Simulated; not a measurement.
# Charge state +1 of F_O in SiO2 (P3_121), part 2 of 2

One charge state (+1) of a substitutional impurity in SiO2 (P3_121), run in a cell of 72 host atoms with 1 O taken out and 1 F put in.

Plane-wave PAW DFT, r2SCAN, HSE06 and PBE0 form with 0.4 exact exchange; relaxation and single points of a defect supercell at fixed charge in a uniform background.

So far: The starting structure; Geometry, r2SCAN.

**3. Relaxation, HSE06**

Level of this step: plane-wave PAW DFT, HSE06; relaxation of all atoms of a supercell at fixed charge in a uniform background; PAW set soft_1.

A change of functional changes the forces, most of all where a carrier localises, so the structure is relaxed again under HSE06.

The sampling is now the zone centre alone.

The input, qp1.hrelax/input.yaml:

```yaml
crystal:
  checkpoint: "../qp1.relax.run"
  host: checkpoint
total_charge: 1
basis:
  ecutwfc: 420
  xc_grid: 2
hamiltonian:
  xc: hse06
  pseudopotentials: { kind: paw, paw: { folder: soft_1 } }
kpoints:
  mp_grid: { grid: [1, 1, 1] }
scf:
  occupations: { method: fixed }
  max_iter: 100
output:
  forces: true
  charged_corrections:
    epsilon: [2.49, 2.49, 2.52]
    static_epsilon: [4.64, 4.64, 4.86]
    defect_position: [0.293394, 0.427912, 0.558959]
relax:
  f_tol: 0.03
  max_steps: 40
  escape_saddle: false
checkpoint:
  write: "../qp1.hrelax.run"
  compress: false
  write_wavefunctions: true
  write_every: 100000
```

Run with:

```
$ dft run input.yaml --threads 8 --pin off --max-ram 18841MiB --backend cpu --events-out ev --progress --plain --runs-dir out
```

Numbers of over 12 decimals in the logs are rounded to 6 here.

What it wrote:

```text
[...]
crystal.checkpoint: the structure is that of <dir>, a `relax` run, at its step 7: its result, under r2scan at a charge of 1 e; 72 atoms read, 0 with a starting moment; this deck's functional is hse06; no density is read with it (checkpoint.read); [...]
exact exchange: scf.exx.singularity resolves to wigner_seitz, which cuts the screened interaction at the faces of the exchange supercell's Wigner-Seitz cell, so that each pair interacts once, at the shortest of its separations (the periodic images that this [...]
[...]
davidson cushion auto → on  (no smearing: the cushion is to keep the highest requested band from converging to the state above it; pin scf.eigensolver.cushion to override)
Crystal: 72 atoms, lattice volume = 908.797 Å³
Basis set: ecut = 420 eV, 17845 PW (Γ), exchange–correlation on 144×144×150 points (8 copies of the dense FFT grid, shifted against one another)
Bands: 264, of which v1, the nominal top of the filled ones, is band 192 counted from 1 (191 counted from 0)
Symmetry: 1 space group operations
[...]
k-points: 1
[...]
SCF iter   1: F=—  HF=-42870.878575 eV  |F-HF|=—  |Δ(HF+E_count)|=         —  Δρ=1.44e-1  dr2=1.71e2  ethr=1.00e-1  ⟨swp⟩=6.0  Hψ=975  notcnv=0
[...]
SCF iter  11: F=-42822.436525 eV  HF=-42822.436525 eV  |F-HF|=1.26e-8  |Δ(HF+E_count)|=   9.12e-9  Δρ=2.74e-6  dr2=4.00e-8  ethr=1.37e-10  ⟨swp⟩=4.0  Hψ=776  notcnv=0
SCF 1 converged in 11 iterations: F = -42822.436525 eV  dr2 = 4.00e-8
[...]
Exchange kernel: α = 0.2500, screened, ω = 0.2079 Å⁻¹, Wigner–Seitz truncation, v(0) = 892.1128 eV·Å³, q-mesh 1×1×1, nearest image of the exchange supercell L = 9.84 Å, pair-density grid 45×45×54, without the augmentation charges, whose exchange is taken in [...]
Frozen-core exchange: fock
[...]
SCF iter   6: F=-42830.869282 eV  HF=-42830.869281 eV  |F-HF|=3.81e-7  |Δ(HF+E_count)|=   7.39e-5  Δρ=2.46e-5  dr2=8.91e-6  ethr=3.15e-8  ⟨swp⟩=4.0  Hψ=833  notcnv=0
SCF 2 stopped early in 6 iterations: F = -42830.869282 eV  dr2 = 8.91e-6
  Residual-converged pass: ⟨swp⟩=4.0  Hψ=824  notcnv=0  max |occ|·‖R‖ = 5.4e-6 eV (tolerance 6.7e-6 eV)  dr2=9.19e-6  dr2_onsite=2.76e-7  max |Δocc| = 0.0e0
hybrid outer 1: dexx = +1.330e-1 eV, tail = 1.45e-4 eV
SCF iter   1: F=—  HF=-42830.868485 eV  |F-HF|=—  |Δ(HF+E_count)|=         —  Δρ=3.91e-5  dr2=7.84e-6  ethr=1.89e-7  ⟨swp⟩=7.0  Hψ=748  notcnv=0
[...]
SCF iter   4: F=-42830.868485 eV  HF=-42830.868485 eV  |F-HF|=9.68e-9  |Δ(HF+E_count)|=   7.59e-8  Δρ=1.33e-6  dr2=1.20e-8  ethr=6.61e-11  ⟨swp⟩=4.0  Hψ=788  notcnv=0
SCF 3 converged in 4 iterations: F = -42830.868485 eV  dr2 = 1.20e-8
[...]
hybrid outer 2: dexx = +1.786e-6 eV, tail = 5.01e-8 eV, Δε = 8.06e-4 eV (about 1.52e-5 eV left of the loop's levels), ΔF = 1.82e-3 eV/Å (tail 1.92e-4)
relax step   1: F+E_penalty+E_count = -42830.86848539 eV  Δ(F+E_penalty+E_count) = +0.000e0 eV  max|allowed force component| = 7.427e-2 eV/Å  Δτ_max = 0.0000 Å  (21 SCF iters, accepted)
[...]
relax step   2: F+E_penalty+E_count = -42830.87567562 eV  Δ(F+E_penalty+E_count) = -7.190e-3 eV  max|allowed force component| = 5.546e-2 eV/Å  Δτ_max = 0.0037 Å  (9 SCF iters, accepted)
relax step   3: F+E_penalty+E_count = -42830.87947781 eV  Δ(F+E_penalty+E_count) = -3.802e-3 eV  max|allowed force component| = 3.604e-1 eV/Å  Δτ_max = 0.0152 Å  (11 SCF iters, accepted)
relax step   4: F+E_penalty+E_count = -42830.88122527 eV  Δ(F+E_penalty+E_count) = -1.747e-3 eV  max|allowed force component| = 3.332e-1 eV/Å  Δτ_max = 0.0150 Å  (8 SCF iters, dr2 threshold 7.24e-5 eV, accepted)
relax step   5: F+E_penalty+E_count = -42830.89172113 eV  Δ(F+E_penalty+E_count) = -1.050e-2 eV  max|allowed force component| = 2.186e-2 eV/Å  Δτ_max = 0.0092 Å  (8 SCF iters, dr2 threshold 9.49e-5 eV, accepted)
[...]
relax step   6: F+E_penalty+E_count = -42830.89172128 eV  Δ(F+E_penalty+E_count) = -1.481e-7 eV  max|allowed force component| = 2.206e-2 eV/Å  Δτ_max = 0.0000 Å  (5 SCF iters, accepted)
hybrid SCF converged: 2 outer / 5 inner (+0 warm-up), last move |dexx| = 4.00e-10 eV, tail = 7.81e-9 eV
Stability not checked: this state was not tested for a lower state beside it, because the functional holds exact exchange (a hybrid, or Hartree-Fock), whose exchange loop this test does not read (fock_operator; see scf.lower_state_search)
Free energy (F): -42830.891721 eV
[...]
Internal energy: -42830.891721 eV  (E = F + TS)
E sigma→0 (E₀):  -42830.891721 eV
Fermi energy:    1.175817 eV
[...]
--- Forces (eV/Å), atoms counted from 1 ---
  atom   1  Si     0.00017592     0.00048617    -0.00320885
  atom   2  Si     0.00088323     0.00097218    -0.00405116
  [... 1 atom left out ...]
  atom   4  O     -0.00354736    -0.00835601     0.00762866
  [... 4 atoms left out ...]
  atom   9  O      0.00246251     0.00578418     0.00153291
  atom  10  Si     0.00456221    -0.01633805    -0.00748721
  [... 3 atoms left out ...]
  atom  14  F      0.01157447     0.00253741    -0.00040163
  atom  15  O     -0.00210624    -0.00061278    -0.00455439
  atom  16  O     -0.00133447     0.00148000    -0.00446410
  [... 9 atoms left out ...]
  atom  26  O     -0.00033901    -0.00231271     0.00125421
  [... 3 atoms left out ...]
  atom  30  Si    -0.01333011     0.00801436     0.02206926
  [... 3 atoms left out ...]
  atom  34  O     -0.00620081     0.00025151    -0.00805144
  atom  35  O      0.00212472    -0.00129643    -0.00028384
  [... 37 atoms left out ...]
  max |Σ_I F_I| component: 5.22e-4 eV/Å
[...]
--- Band table (eV) ---
[...]
guard bands above this table: 24 of the run's 264 bands. The solve was not asked for them (output.publish_guard_bands: true or output.eigenvalues: true publishes all)
--- Relaxed structure (6 steps of the walk, 6 accepted, 0 SCFs on fresh bases) ---
  F+E_penalty+E_count = -42830.89172128 eV   max|allowed force component| = 2.206e-2 eV/Å
  atoms:
    - { symbol: Si, position: [0.266394, 0.266326, 0.001207] }
    - { symbol: Si, position: [-0.004412, 0.238809, 0.331834] }
    [... 1 atom left out ...]
    - { symbol: O, position: [0.130677, 0.213999, 0.396820] }
    [... 4 atoms left out ...]
    - { symbol: O, position: [0.426853, 0.295652, 0.437391] }
    - { symbol: Si, position: [0.261635, 0.248392, 0.494747] }
    [... 3 atoms left out ...]
    - { symbol: F, position: [0.296398, 0.420800, 0.565933] }
    - { symbol: O, position: [0.074556, 0.360153, 0.723647] }
    - { symbol: O, position: [0.207998, 0.131969, 0.608138] }
    [... 9 atoms left out ...]
    - { symbol: O, position: [0.365448, 0.573298, 0.274895] }
    [... 3 atoms left out ...]
    - { symbol: Si, position: [0.230995, 0.506028, 0.677093] }
    [... 3 atoms left out ...]
    - { symbol: O, position: [0.207793, 0.626197, 0.597409] }
    - { symbol: O, position: [0.370784, 0.574884, 0.772479] }
    [... 37 atoms left out ...]
```

The job ended after 4 min (8 threads of Arm Neoverse V1, shared host; peak memory 2.2 GiB).

The steps of the relaxation:

```csv
step,energy less that of the first step (eV),largest force component (eV/Å)
1,0.0000,0.0743
2,-0.0072,0.0555
3,-0.0110,0.3604
4,-0.0127,0.3332
5,-0.0232,0.0219
6,-0.0232,0.0221
```

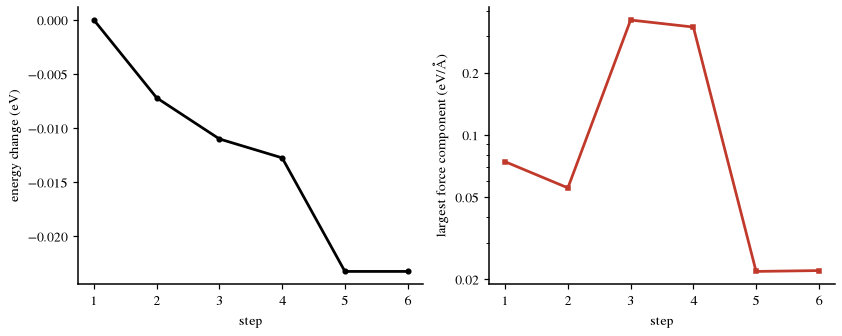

Energy and largest force along the relaxation.

The atoms that moved most (Å):

| atom | dx | dy | dz | length |
| --- | --- | --- | --- | --- |
| O17 | 0.007 | 0.013 | -0.014 | 0.020 |
| O71 | 0.009 | 0.013 | -0.011 | 0.020 |
| O51 | 0.009 | 0.013 | 0.012 | 0.020 |
| O15 | 0.003 | 0.014 | 0.013 | 0.019 |
| O53 | 0.009 | 0.011 | -0.013 | 0.019 |
| O33 | 0.007 | 0.014 | 0.010 | 0.019 |
| O40 | -0.014 | 0.002 | 0.012 | 0.019 |
| O35 | 0.007 | 0.011 | -0.013 | 0.019 |

The largest force component ends at 0.0221 eV/Å, within the tolerance of 0.03 eV/Å. The energy fell by 0.02 eV.

Neighbours of F14 at the end:

| atom | distance (Å) |
| --- | --- |
| Si10 | 1.735 |
| Si30 | 1.763 |
| O16 | 2.564 |
| O9 | 2.586 |
| O34 | 2.594 |
| O35 | 2.595 |
| O15 | 2.596 |
| O4 | 2.615 |

**4. Levels and charges at this geometry**

This run also reports how far each state near the gap is spread.

The input, qp1.hyb/input.yaml:

```yaml
crystal:
  checkpoint: "../qp1.hrelax.run"
  host: checkpoint
total_charge: 1
basis:
  ecutwfc: 420
  xc_grid: 2
hamiltonian:
  xc: hse06
  pseudopotentials: { kind: paw, paw: { folder: soft_1 } }
kpoints:
  mp_grid: { grid: [1, 1, 1] }
scf:
  occupations: { method: fixed }
  max_iter: 100
output:
  forces: true
  charged_corrections:
    epsilon: [2.49, 2.49, 2.52]
    static_epsilon: [4.64, 4.64, 4.86]
    defect_position: [0.293394, 0.427912, 0.558959]
  eigenvalues: true
  eigenstates: { localisation: true }
  populations: true
checkpoint:
  read: "../qp1.hrelax.run"
  write: "../qp1.hyb.run"
  compress: false
  write_wavefunctions: false
  write_every: 100000
```

What it wrote:

```text
[...]
Crystal: 72 atoms, lattice volume = 908.797 Å³
Basis set: ecut = 420 eV, 17845 PW (Γ), exchange–correlation on 144×144×150 points (8 copies of the dense FFT grid, shifted against one another)
Bands: 264, of which v1, the nominal top of the filled ones, is band 192 counted from 1 (191 counted from 0)
Symmetry: 1 space group operations
[...]
k-points: 1
[...]
Stability of the state it starts from, as read at its close in the unpolarized treatment: not read, because the functional holds exact exchange (a hybrid, or Hartree-Fock), whose exchange loop this test does not read (fock_operator)
[...]
Frozen-core exchange: fock
[...]
SCF iter   2: F=-42830.891721 eV  HF=-42830.891721 eV  |F-HF|=2.18e-10  |Δ(HF+E_count)|=  4.95e-10  Δρ=5.32e-7  dr2=5.89e-10  ethr=3.40e-12 (applied; sched 1.00e-12)  ⟨swp⟩=2.0  Hψ=581  notcnv=0
SCF 1 converged in 2 iterations: F = -42830.891721 eV  dr2 = 5.89e-10
[...]
[... 9 atoms left out ...]
  atom  26  O     -0.00033242    -0.00231762     0.00125428
  [... 3 atoms left out ...]
  atom  30  Si    -0.01334483     0.00801246     0.02206771
  [... 3 atoms left out ...]
  atom  34  O     -0.00620935     0.00025092    -0.00803907
  atom  35  O      0.00209624    -0.00129304    -0.00029392
  [... 37 atoms left out ...]
  max |Σ_I F_I| component: 5.38e-4 eV/Å
[...]
F Makov-Payne    = n/a  (the rows are of the electrons' constant alone; dft place-levels tells what screens the charge)
[...]
--- Band table (eV) ---
[...]
--- Löwdin populations: 72 sites ---
  site symbol       q [e]
     0     Si      2.1972
     1     Si      2.1899
  [... 1 atom left out ...]
     3      O      6.7712
  [... 4 atoms left out ...]
     8      O      6.7698
     9     Si      2.1349
  [... 3 atoms left out ...]
    13      F      7.3910
    14      O      6.7694
    15      O      6.7694
  [... 9 atoms left out ...]
    25      O      6.7892
  [... 3 atoms left out ...]
    29     Si      2.1378
  [... 3 atoms left out ...]
    33      O      6.7702
    34      O      6.7668
  [... 37 atoms left out ...]
  spilling = 0.013747 (of n_electrons = 384.000000)
[key lines of the parts left out:]
Free energy (F): -42830.891721 eV
Fermi energy:    1.175818 eV
```

It took 40 s on 8 threads; peak memory 2.3 GiB.

States next to the filling edge at the first k-point, on the run's own zero (eigenstates.tsv). The participation number counts the atoms that a state is spread over, of 72; bands count from 0.

```
spin  band  energy (eV)  occupation  participation  largest share on  share
both   186        0.990        2.00           25.8               O58   0.09
both   187        1.027        2.00           25.7               O70   0.09
both   188        1.114        2.00           29.7               O41   0.07
both   189        1.146        2.00           31.4               O44   0.06
both   190        1.154        2.00           27.7               O18   0.09
both   191        1.176        2.00           26.0               O41   0.08
both   192        8.756        0.00           52.8               F14   0.05
both   193       10.403        0.00           19.6               F14   0.14
both   194       10.696        0.00           31.8              Si30   0.07
both   195       11.100        0.00           42.3              Si10   0.07
both   196       11.198        0.00           45.2               O27   0.05
```

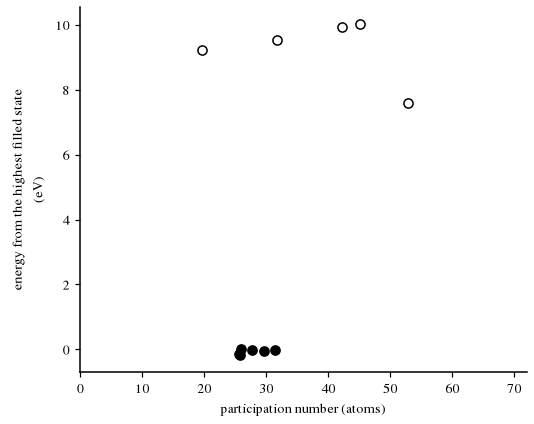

States next to the filling edge at the first k-point: energy against spread. Filled marks are occupied, open marks empty.

Under HSE06 at the zone centre alone, the highest filled state is spread over 26 of 72 atoms, and the lowest empty one, 7.58 eV above it, is spread over 53 of 72 atoms.

Valence electrons by atom (Löwdin), nearest atoms first, with the excess over far atoms of the same element, which can also hold differences between inequivalent host sites (the log counts sites from 0):

| atom | distance from the centre (Å) | electrons | excess |
| --- | --- | --- | --- |
| F14 | 0.12 | 7.391 | - |
| Si30 | 1.75 | 2.138 | -0.059 |
| Si10 | 1.78 | 2.135 | -0.062 |
| O34 | 2.52 | 6.770 | -0.013 |
| O4 | 2.59 | 6.771 | -0.012 |
| O15 | 2.61 | 6.769 | -0.014 |
| O9 | 2.62 | 6.770 | -0.014 |
| O35 | 2.63 | 6.767 | -0.017 |

**5. Single point on the relaxed structure**

The energy is taken again at one point at (¼, ¼, ¼), on the same structure.

The sampling is now one point at (¼, ¼, ¼).

qp1.hybq/input.yaml, as its differences from qp1.hyb/input.yaml of step 4:

```diff
@@ -11,3 +11,3 @@
 kpoints:
-  mp_grid: { grid: [1, 1, 1] }
+  mp_grid: { grid: [1, 1, 1], shift: [0.25, 0.25, 0.25] }
 scf:
@@ -22,7 +22,5 @@
   eigenvalues: true
-  eigenstates: { localisation: true }
-  populations: true
 checkpoint:
   read: "../qp1.hrelax.run"
-  write: "../qp1.hyb.run"
+  write: "../qp1.hybq.run"
   compress: false
```

What it wrote:

```text
[...]
Warning: kpoints.mp_grid.shift: disabling space-group detection — at a shift other than 0 and half a step a hybrid functional's run that is held to the crystal's symmetry can end above its lowest state, and by default nothing tells of it, so the full k-mesh [...]
[...]
Crystal: 72 atoms, lattice volume = 908.797 Å³
Basis set: ecut = 420 eV, 17845 PW (Γ), exchange–correlation on 144×144×150 points (8 copies of the dense FFT grid, shifted against one another)
Bands: 264, of which v1, the nominal top of the filled ones, is band 192 counted from 1 (191 counted from 0)
Symmetry: 1 space group operations
k-points: 1
[...]
SCF iter   4: F=-42822.328912 eV  HF=-42822.328959 eV  |F-HF|=4.75e-5  |Δ(HF+E_count)|=   2.06e-3  Δρ=1.75e-4  dr2=1.73e-4  ethr=3.26e-8  ⟨swp⟩=5.0  Hψ=1671  notcnv=0
eigensolver tolerance schedule calibrated: the retry pair's looser diagonalisation under-reported the residual by θ = 0.28 (0.15/decade); [...]
[...]
Internal energy: -42830.933017 eV  (E = F + TS)
E sigma→0 (E₀):  -42830.933017 eV
Fermi energy:    1.164800 eV
[...]
--- Forces (eV/Å), atoms counted from 1 ---
  atom   1  Si     0.00147377     0.00240110    -0.00324709
  atom   2  Si     0.00406342     0.00239193    -0.00124551
  [... 1 atom left out ...]
  atom   4  O     -0.00675997    -0.00091251    -0.00181417
  [... 4 atoms left out ...]
  atom   9  O      0.00444780    -0.00137285     0.00233709
  atom  10  Si     0.00632388    -0.01275328    -0.00649913
  [... 3 atoms left out ...]
  atom  14  F      0.00641763     0.00117335    -0.00148728
  atom  15  O      0.00429790    -0.01542464    -0.00427444
  atom  16  O      0.00687760     0.00318488     0.00123152
  [... 9 atoms left out ...]
  atom  26  O     -0.01227428    -0.00065362     0.00574185
  [... 3 atoms left out ...]
  atom  30  Si    -0.01285327     0.01264846     0.01956910
  [... 3 atoms left out ...]
  atom  34  O     -0.00017630     0.00456202    -0.00211638
  atom  35  O     -0.00803246     0.00204792     0.00499323
  [... 37 atoms left out ...]
  max |Σ_I F_I| component: 4.56e-4 eV/Å
[...]
--- Band table (eV) ---
[...]
[key lines of the parts left out:]
Free energy (F): -42830.933017 eV
```

The job ended after 2.8 min (8 threads; peak memory 2.8 GiB).

Under HSE06 at one point at (¼, ¼, ¼) the largest force component on this structure is 0.02 eV/Å. Filled and empty levels lie 8.27 eV apart.

**6. Single point, PBE0 form with 0.4 exact exchange**

PBE0 form with 0.4 exact exchange on the same structure is run to see how far the result rests on the functional; the sampling changes too, to the zone centre alone, so differences hold both changes.

The sampling is now the zone centre alone.

qp1.hyb2/input.yaml, as its differences from qp1.hybq/input.yaml of step 5:

```diff
@@ -8,6 +8,6 @@
 hamiltonian:
-  xc: hse06
+  xc: { preset: pbe0, exx: 0.4 }
   pseudopotentials: { kind: paw, paw: { folder: soft_1 } }
 kpoints:
-  mp_grid: { grid: [1, 1, 1], shift: [0.25, 0.25, 0.25] }
+  mp_grid: { grid: [1, 1, 1] }
 scf:
@@ -24,3 +24,3 @@
   read: "../qp1.hrelax.run"
-  write: "../qp1.hybq.run"
+  write: "../qp1.hyb2.run"
   compress: false
```

What it wrote:

```text
[...]
Warning: checkpoint.read: hamiltonian.xc differs: saved hse06, current {"exchange":"pbe","correlation":"pbe","exx":{"coeff":0.4,"omega":null}}; the SCF iterates under this deck's functional from the saved state
Warning: checkpoint.read: where the exact-exchange loop starts from the saved orbitals it accepts no state on its first cycle, because this run solves another Hamiltonian than the state is shown to have been converged in: a small first step does not show that [...]
[...]
Crystal: 72 atoms, lattice volume = 908.797 Å³
Basis set: ecut = 420 eV, 17845 PW (Γ), exchange–correlation on 144×144×150 points (8 copies of the dense FFT grid, shifted against one another)
Bands: 264, of which v1, the nominal top of the filled ones, is band 192 counted from 1 (191 counted from 0)
Symmetry: 1 space group operations
[...]
k-points: 1
[...]
Internal energy: -42850.966184 eV  (E = F + TS)
E sigma→0 (E₀):  -42850.966184 eV
Fermi energy:    -0.303734 eV
[...]
--- Forces (eV/Å), atoms counted from 1 ---
  atom   1  Si     0.00502753     0.00546177    -0.00338388
  atom   2  Si     0.00391050     0.00007631    -0.00106110
  [... 1 atom left out ...]
  atom   4  O     -0.00679832     0.11355818     0.12181985
  [... 4 atoms left out ...]
  atom   9  O     -0.12312609    -0.19289353    -0.06466202
  atom  10  Si     0.00708994    -0.01788708    -0.01602922
  [... 3 atoms left out ...]
  atom  14  F     -0.07445324    -0.11963131     0.05544862
  atom  15  O      0.18053314     0.07486408     0.09224558
  atom  16  O      0.16902728     0.03048313    -0.15571139
  [... 9 atoms left out ...]
  atom  26  O     -0.08816182     0.15374883    -0.10224400
  [... 3 atoms left out ...]
  atom  30  Si    -0.02429513     0.00724284     0.02366545
  [... 3 atoms left out ...]
  atom  34  O      0.17561233    -0.00805855    -0.00725295
  atom  35  O     -0.15733356     0.12004352    -0.11758317
  [... 37 atoms left out ...]
  max |Σ_I F_I| component: 1.01e-4 eV/Å
[...]
--- Band table (eV) ---
[...]
[key lines of the parts left out:]
Free energy (F): -42850.966184 eV
```

Elapsed: 62 s, on 8 threads; peak memory 2.2 GiB; 7.7 min of CPU time.

Under PBE0 form with 0.4 exact exchange at the zone centre alone the largest force component on this structure is 0.19 eV/Å, so it isn't at rest in these settings. Filled and empty levels lie 9.96 eV apart, against 7.58 eV under HSE06 at the same k-points.

**7. Results**

* charge: +1
* total moment: none, the run has no spin polarisation
* energy gained in the first finished relaxation of this state as set up: 4.85 eV, from the randomly displaced start
* largest displacement from the ideal sites (HSE06): 0.17 Å, counted against the far atoms
* neighbours of F14 (HSE06): Si 1.74, Si 1.76, O 2.56, O 2.59, O 2.59, O 2.59, O 2.60, O 2.62 Å
* move of F14 off its site: 0.12 Å
* highest filled state at the first k-point: spread over 26 of 72 atoms
* lowest empty state at the first k-point: 7.58 eV above it, spread over 53 of 72 atoms

What this shows: At charge +1 the cell relaxes by 4.85 eV from its start (a figure that depends in part on that start) in its first finished relaxation; after the last one (HSE06) atoms stand up to 0.17 Å from the ideal sites; at the first k-point the highest filled state is spread over 26 of 72 atoms and the lowest empty one lies 7.58 eV above it. The energy fell by 4.848 eV from the randomly displaced start; against the sites as typed, Si10 ends farthest off, by 0.16 Å, once the mean shift is taken out. Under HSE06, from the first step to the last the energy fell by 0.023 eV, and the largest move was 0.020 Å (O17). Limits: sampling at the zone centre alone can move energies of charged and open-shell states by tenths of an eV or more in cells of this size; the structures are those of HSE06; force components of up to 0.19 eV/Å remain in a run at the final settings.

[Logs are printed without paths, hosts, clocks, repeated set-up lines and the standing remarks that a program may print on its own settings, such as how far it seeks lower states.]

[Hosts, paths, dates, database ids (printed as entryN), source tags and the programs' standing remarks are cut or masked in the printed files.]

[A defect's name tells the site on which it was built; relaxed atoms can leave that site.]

[For some hosts the program warned that the k-mesh of the response run may be too coarse for force constants and the static dielectric constant; such warnings are not shown here.]
